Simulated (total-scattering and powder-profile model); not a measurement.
# How far must one measure? G(r) of SrCo₂Ge₂ and the range of Q

SrCo₂Ge₂ (space group I4/mmm, No. 139), with a = 3.989 Å and c = 10.966 Å (computed by DFT). G(r) was computed from the structure for X-rays, with the data cut at Q = 12, 16 and 27 Å⁻¹.

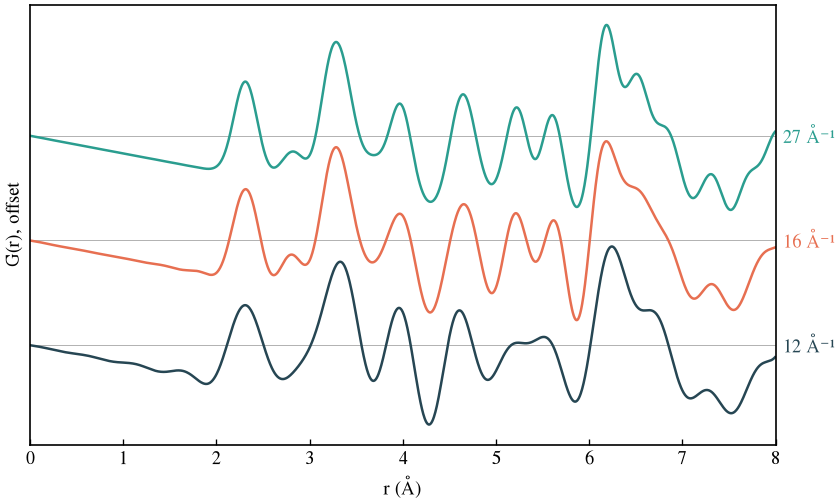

Two distances can be told apart only if they differ by about π/Q_max, which is 0.26 Å at 12 Å⁻¹ and 0.12 Å at 27 Å⁻¹. Thermal motion sets another limit: the pairs at the first distance alone give a peak about 0.30 Å wide, however far the data go. The cut also leaves ripples around every peak, with a period of about 2π/Q_max, 0.52 Å in the lowest curve. They are no distances, though they look like small peaks. The run says nothing on whether this crystal structure is the stable one.
